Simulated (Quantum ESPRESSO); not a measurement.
# The band structure of TlCl

TlCl (space group Fm3̄m, No. 225); a = 6.439 Å. The plot shows bands taken from an LDA calculation by Quantum ESPRESSO (a plane-wave cutoff of 735 eV). Dots are the computed points. Zero is the top of the valence band.

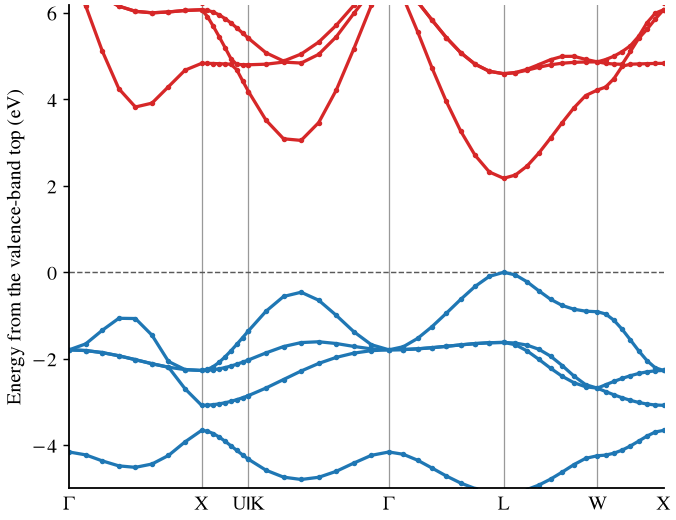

**Where on the path is the highest filled state?** At L.

**Where does the lowest empty state lie?** At L.

**Is the gap on this path direct, and how large is it?** Direct, 2.18 eV.

Gaps from LDA tend to fall short of measured ones, often by a third or more. Spin–orbit coupling is left out; with Tl in the crystal it would split and shift some of these bands, gaps included. TlCl normally takes another structure (Pm3̄m).

Measured cost of this study's runs, whether or not they are used above (Quantum ESPRESSO's pw.x, LDA, TlCl, 2 atoms, cutoff 54 Ry), all on 4 MPI ranks of Arm Neoverse V1, shared host:

| run | k-mesh | wall time |
| --- | --- | --- |
| SCF | 6×6×6 | 4.8 s |
| bands at fixed density | – | 5.2 s |

Each time is that of one step. Some steps read the files of earlier runs, which need not all be listed here.

[This study's Quantum ESPRESSO runs used version 7.5.]
